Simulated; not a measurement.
# X-ray emission from the valence band of SnO monolayer

SnO monolayer, with a = 3.819 Å in the plane. A PBE calculation by the program (a plane-wave cutoff of 420 eV and 8 × 8 × 1 k-points). Each emission line was made from the density of states around the emitting atom, broadened by 0.3 eV (Gaussian, full width), by the core hole's lifetime and by 0.03 eV more for each eV of depth, for the lifetime of the hole that is left in the band, without transition matrix elements; energies count from the valence-band top, not from the core level.

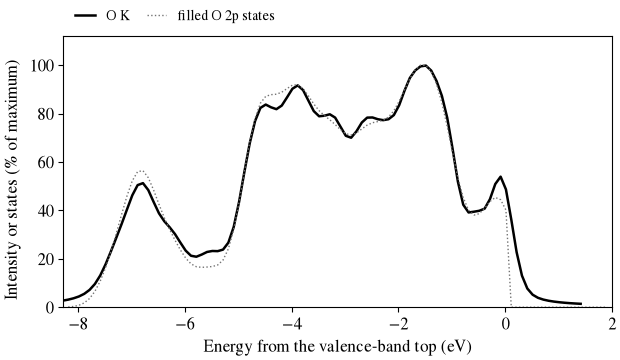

Each line shows only some of the states around its own atom: O K the p states of O.

The run (SCF, states at listed k-points, fields at the nuclei and DOS, PBE, SnO, 4 atoms, k-mesh 8×8×1, cutoff 420 eV) took 13 s on 2 threads of Arm Neoverse V1, shared host.
